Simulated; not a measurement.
**One crystal, many levels of theory: GaS (layers cut from the bulk crystal)**

Aim: the gap of GaS (layers cut from the bulk crystal) at several levels of theory on one structure, with the time that each takes.

Main program and level: unnamed code; density functionals, hybrids and G0W0, plane waves, PAW.

## (1) Set-up

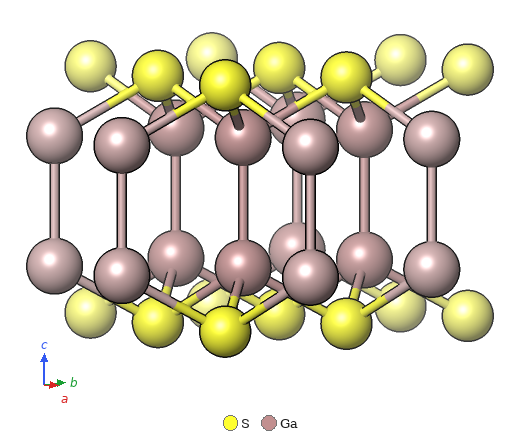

Start, viewed from the side, with the c axis up; sulfur yellow, gallium pink. 2×2×1 cells are drawn. Some periodic images of atoms are drawn too.

The cell holds 4 atoms: 2 S and 2 Ga. Cell: a = 3.592 Å, b = 3.592 Å, c = 32.500 Å, α = 90.0°, β = 90.0°, γ = 120.0°. It derives from GaS. Vacuum lies along c.

The structure was relaxed with PBE-D3(BJ). At the settings of the band run the largest force is still 0.08 eV/Å. The runs that relaxed it are not among those shown. The Coulomb interaction is cut off across the vacuum.

## (2) PBE on the 6×6×1 mesh

The cheap functional maps the bands first; the places of the edges decide which points the dearer methods must see.

This step: DFT, PBE, plane waves, PAW; PAW set soft_1.

Contents of input.yaml:

```yaml
crystal:
  lattice:
    - [3.5916923654, 0.0, 0.0]
    - [-1.7958461827, 3.110496831, 0.0]
    - [0.0, 0.0, 32.5]
  atoms:
    - { symbol: S, position: [0.6666666667, 0.3333333333, 0.4286918866] }
    - { symbol: Ga, position: [0.3333333333, 0.6666666667, 0.4623077254] }
    - { symbol: Ga, position: [0.3333333333, 0.6666666667, 0.5376922746] }
    - { symbol: S, position: [0.6666666667, 0.3333333333, 0.5713081134] }
  periodic: [true, true, false]
kpoints:
  mp_grid: { grid: [6, 6, 1] }
  band_path:
    path:
      - [0, 0, 0]
      - [0.5, 0, 0]
      - [0.3333333333333, 0.3333333333333, 0]
      - [0, 0, 0]
    npoints: 10
hamiltonian:
  xc: pbe
  pseudopotentials: { kind: paw, paw: { folder: soft_1 } }
scf:
  occupations: { method: fermi_dirac, width: 0.02 }
  n_extra_bands: 5
output:
  eigenvalues: true
  forces: true
  stress: true
  write_density: true
  write_potential: true
  elf: true
  volumetric_format: npy
```

Started as:

```sh
dft run input.yaml --threads 4 --pin off --max-ram 17510MiB --backend cpu --events-out ev --progress --plain --runs-dir out
```

Numbers of over 12 decimals in the logs are rounded to 6 here.

Output:

```text
scf.n_extra_bands = 5 over 19 filled bands (N_el = 38.0): the run solves 24 bands
Engine: dft, aarch64-unknown-linux-gnu
Pseudopotentials: kind: paw
Pseudopotential: S, paw, valence charge 6, recommended cutoff 420 eV (normal), soft_1/S.paw
Pseudopotential: Ga, paw, valence charge 13, recommended cutoff 420 eV (normal), soft_1/Ga.paw
Functional definition: PBE
  parameter kappa = 0.804
  parameter beta = 0.066725
  exchange = pbe_x(kappa = kappa, mu = beta*pi^2/3)
  correlation = pbe_c(beta = beta)
Crystal: 4 atoms, lattice volume = 363.088 Å³
Basis set: ecut = 420 eV, 6985 PW (Γ), exchange–correlation on 50×50×450 points (8 copies of the dense FFT grid, shifted against one another)
Bands: 24, of which v1, the nominal top of the filled ones, is band 19 counted from 1 (18 counted from 0)
Symmetry: 12 space group operations
Space group: P-6m2 (ITA 187), of the structure as read, at distance tolerance 7.1e-5 Å
k-points: 7 of 36 (time reversal used)
Non-local potential: S, projectors of the file, l = 0: 2, l = 1: 2, l = 2: 1
Non-local potential: Ga, projectors of the file, l = 0: 2, l = 1: 2, l = 2: 3, l = 3: 1
PAW form: soft (Blöchl's): semilocal exchange-correlation on the pseudo side does not see the compensation charge
PAW one-centre angular grid: S, 110 points (default); XC on 64 Gauss nodes
PAW one-centre angular grid: Ga, 590 points (default); XC on 64 Gauss nodes
Initial density: superposition of atomic densities (neutral atoms: chi_scale 0, normalization atom)
Initial wavefunctions: pseudopotential atomic-orbital guess
Functional: x = pbe(κ = 0.804, μ = 0.219515), c = pbe(β = 0.066725)
SCF iter   1: F=—  HF=-9373.233259 eV  |F-HF|=—  |Δ(HF+E_count)|=         —  Δρ=2.16e-2  dr2=1.94e0  ethr=3.10e-3  ⟨swp⟩=14.4  Hψ=1292  notcnv=0
preconditioner: auto → Resta (q_TF=auto, 1.873 Å⁻¹)  ε∞=1.7  [insulator: Δε(μ)=2.712 eV  Ē_g=14.088 eV  σ=0.020 eV  W_gap=1.00  n_scr=18 (ndim 8)  ℏωp=12.0 eV  f_vac=0.736  D(μ)=0.00/eV (n_scr^D=0)  ε∞_Penn≈1.7  vacuum switching on, ρ_ref=1.4e-2 e/Å³]
SCF iter   2: F=—  HF=-9372.838655 eV  |F-HF|=—  |Δ(HF+E_count)|=   3.95e-1  Δρ=1.13e-2  dr2=4.65e-1  ethr=3.10e-3  ⟨swp⟩=5.0  Hψ=480  notcnv=0  defer=7
SCF iter   3: F=—  HF=-9372.805868 eV  |F-HF|=—  |Δ(HF+E_count)|=   3.28e-2  Δρ=5.22e-3  dr2=1.42e-1  ethr=1.22e-3  ⟨swp⟩=4.7  Hψ=395  notcnv=0  defer=7
SCF iter   4: F=—  HF=-9372.787160 eV  |F-HF|=—  |Δ(HF+E_count)|=   1.87e-2  Δρ=1.65e-3  dr2=5.51e-3  ethr=3.73e-4  ⟨swp⟩=4.4  Hψ=420  notcnv=0  defer=7
SCF iter   5: F=—  HF=-9372.788099 eV  |F-HF|=—  |Δ(HF+E_count)|=   9.40e-4  Δρ=1.72e-4  dr2=9.29e-5  ethr=1.45e-5  ⟨swp⟩=2.9  Hψ=349  notcnv=0  defer=7
SCF iter   6: F=—  HF=-9372.788102 eV  |F-HF|=—  |Δ(HF+E_count)|=   2.61e-6  Δρ=8.39e-5  dr2=3.56e-5  ethr=2.44e-7  ⟨swp⟩=3.1  Hψ=395  notcnv=0  defer=7
SCF iter   7: F=—  HF=-9372.788083 eV  |F-HF|=—  |Δ(HF+E_count)|=   1.90e-5  Δρ=2.51e-5  dr2=3.26e-6  ethr=9.38e-8  ⟨swp⟩=2.3  Hψ=313  notcnv=0  defer=7
SCF iter   8: F=—  HF=-9372.788085 eV  |F-HF|=—  |Δ(HF+E_count)|=   2.05e-6  Δρ=1.13e-5  dr2=7.99e-7  ethr=8.59e-9  ⟨swp⟩=3.3  Hψ=356  notcnv=0  defer=7
SCF iter   9: F=-9372.788085 eV  HF=-9372.788085 eV  |F-HF|=2.27e-8  |Δ(HF+E_count)|=   1.48e-7  Δρ=2.18e-6  dr2=3.21e-8  ethr=2.63e-10  ⟨swp⟩=21.9  Hψ=1985  notcnv=0
SCF 1 converged in 9 iterations: F = -9372.788085 eV  dr2 = 3.21e-8
[...]
NSCF: frozen V_eff on 31 k-points
SCF converged after 9 iterations
Free energy (F): -9372.788085 eV
Harris-Foulkes:  -9372.788085 eV  (|F-HF|=2.27e-8)
Internal energy: -9372.788085 eV  (E = F + TS)
E sigma→0 (E₀):  -9372.788085 eV
Fermi energy:    -4.989937 eV
--- Per-component energies (eV) ---
  E_band       = -608.860917
  E_kinetic    = 433.657759
  E_local      = -75235.018936  (includes V_loc(G=0)·N_el)
  E_nonlocal   = -116.753522
  E_hartree    = 37709.513575
  E_xc         = -303.650062
  E_vxc        = -276.204848  (∫ρ·V_xc dr)
  E_paw        = -5200.234442  (= ΣΔE_a)
  E_vpaw       = -833.548281  (= ΣTr[D̂ρ^β])
  E_aug_tail   = -0.000421  (compensation charges beyond the density's cutoff)
  E_ewald      = 33339.697964
  E_smearing   = -0.000000  (= −TS)
  E_closure    = -0.000000  (closes the sum)
  Σ components = -9372.788085   (vs F -9372.788085, Δ=0.00e0)
--- Forces (eV/Å), atoms counted from 1 ---
  atom   1  S      0.00000000     0.00000000    -0.07887146
  atom   2  Ga    -0.00000000     0.00000000    -0.05706109
  atom   3  Ga    -0.00000000     0.00000000     0.05706109
  atom   4  S      0.00000000     0.00000000     0.07887146
  max |Σ_I F_I| component: 1.02e-16 eV/Å
--- 2D stress c σ (N/m, compression-positive) ---
        1.317628       0.000000       0.000000
        0.000000       1.317628       0.000000
        0.000000       0.000000       0.000000
  P = ½ c Tr σ = 1.3176 N/m
--- Band table (eV; the first three rows and the last of 7) ---
  k-point 0: bands = [... 15 lower, -7.0782, -6.9812, -6.9812, -6.3727, -3.6596, -2.5908, -0.8716, -0.8716, ... 1 higher]
  k-point 1: bands = [... 15 lower, -8.2768, -7.4713, -7.3320, -6.2682, -2.7137, -2.3526, -0.9698 (-0.9698°), -0.4811, ... 1 higher]
  k-point 2: bands = [... 15 lower, -8.3850, -8.1054, -7.9093, -6.6951, -3.4968, -3.0298, -1.0817, -0.9919, ... 1 higher]
  k-point 6: bands = [... 15 lower, -9.9874, -8.4446, -7.8153, -7.6161, -3.5176, -2.3697, -1.2679, -0.4642, ... 1 higher]
  ° read free of the cell's end (the report's vacuum.weakly_bound_levels)
```

Wall time 4.7 s (4 threads of Arm Neoverse V2, shared host); peak memory 0.61 GiB; 18 s of CPU time.

This step gave:

| Item | Value |
| --- | --- |
| filled bands | 19 |
| gap | 2.537 eV |
| valence top at | k = (0.100, 0.100, 0.000) |
| conduction bottom at | M |
| least direct gap | 2.713 eV |
| cell height | 32.5 Å |
| thickness between outer atoms | 4.635 Å |
| ionisation potential (top face) | 6.263 eV |
| electron affinity (top face) | 3.725 eV |

The gap is indirect, with the least direct gap 0.18 eV higher.

## (3) PBE+SOC on the 6×6×1 mesh

The many-body steps leave out spin-orbit coupling, so its effect is taken from a two-component run, with twice the bands.

This step: DFT, PBE with spin-orbit coupling, plane waves, PAW; PAW set soft_1.

Contents of input.yaml:

```yaml
crystal:
  lattice:
    - [3.5916923654, 0.0, 0.0]
    - [-1.7958461827, 3.110496831, 0.0]
    - [0.0, 0.0, 32.5]
  atoms:
    - { symbol: S, position: [0.6666666667, 0.3333333333, 0.4286918866] }
    - { symbol: Ga, position: [0.3333333333, 0.6666666667, 0.4623077254] }
    - { symbol: Ga, position: [0.3333333333, 0.6666666667, 0.5376922746] }
    - { symbol: S, position: [0.6666666667, 0.3333333333, 0.5713081134] }
  periodic: [true, true, false]
kpoints:
  mp_grid: { grid: [6, 6, 1] }
  band_path:
    path:
      - [0.0, 0.0, 0.0]
      - [0.5, 0.0, 0.0]
      - [0.3333333333, 0.3333333333, 0.0]
      - [0.1, 0.1, 0.0]
    npoints: 1
hamiltonian:
  xc: pbe
  pseudopotentials: { kind: paw_fr, paw: { folder: soft_1 } }
scf:
  occupations: { method: fixed }
  n_extra_bands: 10
magnetization:
  noncollinear: true
  spin_orbit: true
output:
  eigenvalues: true
  forces: true
  stress: true
```

Output:

```text
[...]
non-collinear run that drives no moment, with spin-orbit: no starting moment large enough to seed its density (crystal.atoms[].spin), no starting occupations that ask for one, no magnetisation constraint and no magnetic field, so the semilocal B_xc is pinned to zero
Crystal: 4 atoms, lattice volume = 363.088 Å³
Basis set: ecut = 420 eV, 6985 PW (Γ), exchange–correlation on 50×50×450 points (8 copies of the dense FFT grid, shifted against one another)
Bands: 48, of which v1, the nominal top of the filled ones, is band 38 counted from 1 (37 counted from 0)
Symmetry: 12 space group operations + 12 with time reversal
[...]
k-points: 7 of 36 (time reversal used)
Projection manifold: j_resolved (fully-relativistic pseudo-atomic orbitals)
[...]
atom   1  S      0.00000000     0.00000000    -0.07769519
  atom   2  Ga     0.00000000     0.00000000    -0.05627995
  atom   3  Ga     0.00000000     0.00000000     0.05627995
  atom   4  S      0.00000000     0.00000000     0.07769519
  max |Σ_I F_I| component: 9.95e-17 eV/Å
--- 2D stress c σ (N/m, compression-positive) ---
        1.309318       0.000000       0.000000
        0.000000       1.309318       0.000000
        0.000000       0.000000       0.000000
  P = ½ c Tr σ = 1.3093 N/m
--- Band table (eV; the first three rows and the last of 7) ---
  k-point 0: bands = [... 34 lower, -6.9460, -6.9460, -6.3691, -6.3691, -3.6590, -3.6590, -2.5922, -2.5922, ... 6 higher]
  k-point 1: bands = [... 34 lower, -7.3324, -7.3324, -6.2670, -6.2670, -2.7132, -2.7132, -2.3540, -2.3540, ... 6 higher]
  k-point 2: bands = [... 34 lower, -7.9099, -7.9099, -6.6942, -6.6942, -3.4966, -3.4966, -3.0293, -3.0293, ... 6 higher]
  k-point 6: bands = [... 34 lower, -7.8225, -7.8081, -7.6259, -7.6061, -3.5270, -3.5067, -2.3825, -2.3556, ... 6 higher]
  ° read free of the cell's end (the report's vacuum.weakly_bound_levels)
[key lines of the parts left out:]
SCF converged after 9 iterations
Magnetization: |M| = 0.0000 μB,  M = (+0.0000, +0.0000, +0.0000) μB
Free energy (F): -9372.959139 eV
Fermi energy:    -6.266958 eV
```

The job ended after 15 s (4 threads; peak memory 1.6 GiB; 59 s of CPU time).

Numbers from this step:

* gap: 2.535 eV
* valence top at: k = (0.100, 0.100, 0.000)
* conduction bottom at: M
* least direct gap: 2.710 eV
* cell height: 32.5 Å
* thickness between outer atoms: 4.635 Å
* ionisation potential (top face): 6.260 eV
* electron affinity (top face): 3.725 eV

The gap is that of PBE.

## (4) HSE06 on the 6×6×1 mesh

HSE06 mixes in a quarter of exact exchange at short range. Exchange couples all pairs of k points, which makes a full band path dear, so levels are read on the mesh and at chosen points.

This step: DFT, HSE06, plane waves, PAW; PAW set soft_1.

Edit input.yaml of step 3 so:

```diff
@@ -21,13 +21,8 @@
 hamiltonian:
-  xc: pbe
-  pseudopotentials: { kind: paw_fr, paw: { folder: soft_1 } }
+  xc: hse06
+  pseudopotentials: { kind: paw, paw: { folder: soft_1 } }
 scf:
   occupations: { method: fixed }
-  n_extra_bands: 10
-magnetization:
-  noncollinear: true
-  spin_orbit: true
+  n_extra_bands: 5
 output:
   eigenvalues: true
-  forces: true
-  stress: true
```

Output:

```text
[...]
davidson cushion auto → on  (no smearing: the cushion is to keep the highest requested band from converging to the state above it; pin scf.eigensolver.cushion to override)
Crystal: 4 atoms, lattice volume = 363.088 Å³
Basis set: ecut = 420 eV, 6985 PW (Γ)
Bands: 24, of which v1, the nominal top of the filled ones, is band 19 counted from 1 (18 counted from 0)
[... 1 set-up line as in the run before ...]
[...]
k-points: 7 of 36 (time reversal used)
[...]
k-point 0: bands = [... 15 lower, -7.7806, -7.6757, -7.6757, -6.9719, -3.2350, -2.1722, -0.3937, -0.3937, ... 1 higher]
  k-point 1: bands = [... 15 lower, -9.0855, -8.2030, -8.0561, -6.8763, -2.2376, -1.9931, -0.5101, -0.1431, ... 1 higher]
  k-point 2: bands = [... 15 lower, -9.2428, -8.8921, -8.6877, -7.3274, -3.2899, -2.5917, -0.7060, -0.6240, ... 1 higher]
  k-point 6: bands = [... 15 lower, -10.9504, -9.3260, -8.6471, -8.2861, -3.3969, -1.8597, -0.9626, -0.0392, ... 1 higher]
  the weakly bound empty levels are not read free of the cell's end (exact_exchange)
[key lines of the parts left out:]
Free energy (F): -9374.960882 eV
Fermi energy:    -6.876344 eV
```

The job ended after 65 s (4 threads; peak memory 4.7 GiB; 4.1 min of CPU time).

Numbers from this step:

```yaml
gap: 3.298 eV
valence_top_at: k = (0.100, 0.100, 0.000)
conduction_bottom_at: M
least_direct_gap: 3.737 eV
ionisation_potential_top_face: 6.871 eV
electron_affinity_top_face: 3.573 eV
```

The gap stands +0.76 eV against PBE.

## (5) G0W0@PBE, 6×6×1 mesh, 291 empty bands, screening to 50 eV, PAW set soft_1 files

G0W0 replaces the xc potential by the self-energy, built once from these orbitals. Only a window of levels is corrected, while the sums run over the empty bands that the input names. This step takes PAW set soft_1 files.

This step: G0W0 on PBE, plane waves, PAW; PAW set soft_1.

Edit input.yaml of step 4 so:

```diff
@@ -13,11 +13,4 @@
   mp_grid: { grid: [6, 6, 1] }
-  band_path:
-    path:
-      - [0.0, 0.0, 0.0]
-      - [0.5, 0.0, 0.0]
-      - [0.3333333333, 0.3333333333, 0.0]
-      - [0.1, 0.1, 0.0]
-    npoints: 1
 hamiltonian:
-  xc: hse06
+  xc: pbe
   pseudopotentials: { kind: paw, paw: { folder: soft_1 } }
@@ -25,4 +18,8 @@
   occupations: { method: fixed }
-  n_extra_bands: 5
-output:
-  eigenvalues: true
+  convergence: { dr2_threshold: 1.0e-10 }
+gw:
+  n_empty_bands: 291
+  ecut_chi: 50.0
+  qp_bands: [v2, c2]
+  qp_kpoints: band_edges
+  screening: { model: contour_deformation }
```

Output:

```text
[...]
Crystal: 4 atoms, lattice volume = 363.088 Å³
Basis set: ecut = 420 eV, 6985 PW (Γ)
Bands: 23, of which v1, the nominal top of the filled ones, is band 19 counted from 1 (18 counted from 0)
[... 1 set-up line as in the run before ...]
[...]
k-points: 7 of 36 (time reversal used)
[...]
1    21     -2.3524    -7.6690    -3.6397   -12.1966  0.7839    -1.4494    -1.4646  root
[...]
6    18     -7.8152   -18.0227     2.6939   -14.6727  0.7320    -8.4825    -8.4712  root
     6    19     -7.6160   -15.8838     1.7584   -13.4355  0.7626    -8.3149    -8.3058  root
     6    20     -3.5174    -7.3672    -3.1399   -11.0563  0.7878    -2.9636    -2.9682  root
     6    21     -2.3695   -10.0417    -3.5550   -14.7971  0.7733    -1.1398    -1.1690  root
[key lines of the parts left out:]
SCF converged after 11 iterations
Free energy (F): -9372.788228 eV
Fermi energy:    -6.268082 eV
```

It took 2 min on 4 threads; peak memory 2.8 GiB.

Numbers from this step:

```
bands summed                                 : 310
plane waves in the screening matrix          : 277
G0W0 gap on the mesh                         : 3.788 eV
k of the valence top                         : 0, 0.1667, 0
k of the conduction bottom                   : 0, -0.5, 0
starting gap on the mesh                     : 2.543 eV
least direct G0W0 gap on the computed points : 4.380 eV
```

The gap on the mesh goes from 2.54 eV to 3.79 eV, a correction of +1.24 eV. Between the two edge states, bare exchange in place of the xc potential would open the gap by 6.08 eV, and correlation takes back 4.83 eV.

## (6) The ladder

Times are wall times on 4 threads of Arm Neoverse V2, shared host, good to a factor of about two. G0W0 rows are gaps on the mesh, lowered by the amount that the mesh misses the start's edges, a rough step that assumes the same correction there, and left as they are where G0W0 moved an edge. Each GW time includes its own self-consistent start, and the row with a band path holds that path's cost.

| level | mesh | empty bands, cutoff | gap (eV) | least direct gap (eV) | time |
| --- | --- | --- | --- | --- | --- |
| PBE | 6×6×1 | - | 2.54 | 2.71 | 4.7 s |
| PBE+SOC | 6×6×1 | - | 2.54 | 2.71 | 15 s |
| HSE06 | 6×6×1 | - | 3.30 | 3.74 | 65 s |
| G0W0@PBE | 6×6×1 | 291, 50 eV | 3.78 | - | 2 min |

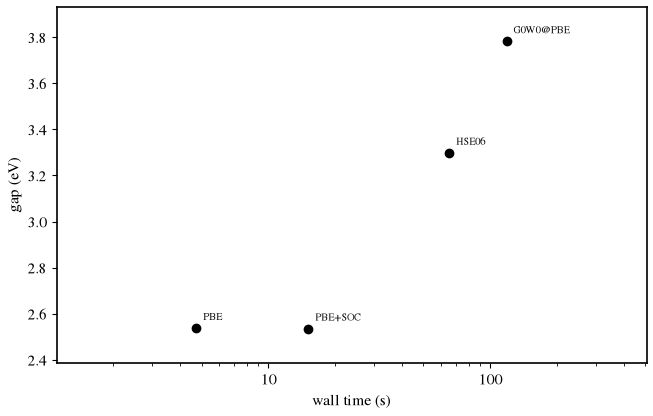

Gap against wall time for each level.

## (7) Outcome

| Property | Result |
| --- | --- |
| PBE | 2.54 eV |
| PBE+SOC | 2.54 eV |
| HSE06 | 3.30 eV |
| G0W0@PBE | 3.78 eV (310 bands) |
| how G0W0 is read | gap on the mesh, lowered by the amount that the mesh misses the start's edges, a rough step that assumes the same correction there |
| known limits | not at the basis limit; coarse mesh for a sheet; no spin-orbit coupling |

**Reading.** No functional comes within 0.25 eV of G0W0@PBE. Of the functionals, HSE06 lies nearest G0W0@PBE (−0.48 eV). Spin-orbit coupling changes the PBE gap by −0.002 eV; only rows marked SOC hold it. Bands and cutoff are finite, so the gap is not at the basis limit. The miss can reach some tenths of an eV and take either sign; the mesh is an error of its own. The mesh in the plane is coarse for a sheet; gap and any exciton binding can still move on denser ones.

[Paths, hosts, dates, memory and timing lines, banners, echoed tables and standing remarks are left out of the program output.]

[Logs are printed without paths, hosts, clocks, repeated set-up lines and the standing remarks that a program may print on its own settings, such as how far it seeks lower states.]

[Runs of the session that timed out or met a known fault of the program may be left out.]

[Cells called generated may have been cut or substituted from an entry of the Crystallography Open Database or the Materials Project.]

[Hosts, paths, dates, database ids (printed as entryN), source tags and the programs' standing remarks are cut or masked in the printed files.]
